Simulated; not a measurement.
## Single-point calculation, with input and output: BSiH₂Cl₃

- system: BSiH₂Cl₃
- method: RKS PBE0-D4/def2-SVP

The geometry comes from this level: PBE0-D4/def2-TZVP.

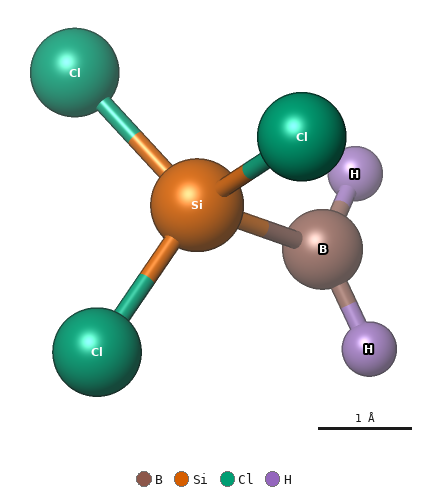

**Figure 1.** The structure (ball-and-stick view, seen at a tilt). Bond lengths as drawn: B–H 1.19 Å, B–Si 2.00 Å and Cl–Si 2.04 to 2.05 Å.

Input
```yaml
crystal:
  periodic: [false, false, false]
  atoms:
    - {symbol: B, position_ang: [0.273032, 0.172559, 1.230256]}
    - {symbol: Si, position_ang: [-0.137714, -0.042574, -0.712587]}
    - {symbol: Cl, position_ang: [-1.885444, 0.836324, -1.294356]}
    - {symbol: Cl, position_ang: [-0.310347, -2.072392, -0.941412]}
    - {symbol: Cl, position_ang: [1.333886, 0.636899, -1.952827]}
    - {symbol: H, position_ang: [-0.616200, 0.263322, 2.019193]}
    - {symbol: H, position_ang: [1.403986, 0.137863, 1.605933]}
basis:
  gaussian: {orbitals: def2-SVP}
hamiltonian: {xc: pbe0, dispersion: d4}
output: {orbitals: {seedname: orbitals}}
```

Hardware: 4 threads of Arm Neoverse V2, 23 GiB of memory available, shared host.

Command:
```bash
dft run in.yaml --threads 4 --pin off --events-out ev --progress --plain --max-ram 10444MiB
```

What the program printed
```
Functional definition: PBE0
  name "PBE0"
  cite "Adamo & Barone, J. Chem. Phys. 110, 6158 (1999) doi:10.1063/1.478522"
  cite "Perdew, Burke & Ernzerhof, Phys. Rev. Lett. 77, 3865 (1996) doi:10.1103/PhysRevLett.77.3865"
  parent pbe
  parameter a = 0.25
  parameter kappa = 0.804
  parameter beta = 0.06672455060314922
  exchange = (1 - a)*pbe_x(kappa = kappa, mu = beta*pi^2/3) + a*exact_x
  correlation = pbe_c(beta = beta)
892 factors; integrals over basis functions are off by at most 1.0e-3 eV
mean field evaluation 1: about -46125.1931 eV, gradient 1.6e1 eV
mean field evaluation 2: about -46125.5082 eV, gradient 1.4e1 eV
mean field evaluation 4: about -46126.0541 eV, gradient 5.4e-1 eV
mean field evaluation 8: about -46126.1284 eV, gradient 5.3e-2 eV
mean field -46126.12840865 eV, -1695.1039536053 hartree, gradient 7.6e-5 eV, S^2 0.000000; 0 other end points of the search recorded, 0 dependent functions left out
reference -46126.12843204 eV, -1695.1039544646 hartree; 36, 36 occupied and 60, 60 virtual orbitals, 892 factors
Total energy: -46126.35427837 eV, -1695.1122541642 hartree
```

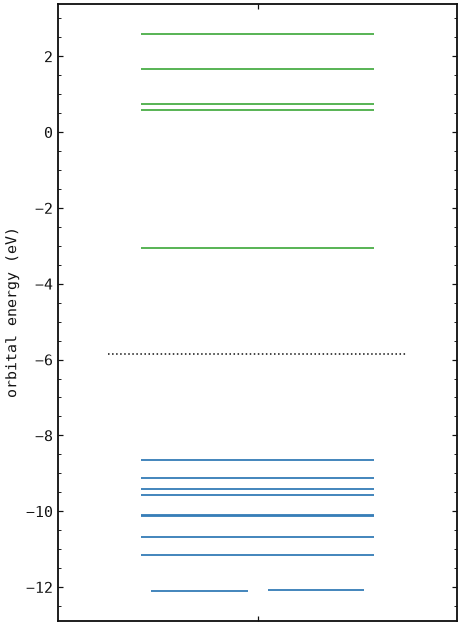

**Figure 2.** Orbital energies near the frontier; the dotted line parts filled from empty levels, and levels within 0.02 eV of each other stand side by side. Highest filled −8.65 eV, lowest empty −3.05 eV, 5.60 eV apart.

Results in brief

```csv
quantity,value
outcome,converged
total energy,−46126.3543 eV
mean-field energy,−46126.1284 eV
dispersion energy,−0.2258 eV
SCF solution under orbital rotations,stable
HOMO,−8.65 eV
LUMO,−3.05 eV
wall time,0.8 s (CPU time 2.8 s)
peak memory,0.44 GiB
```
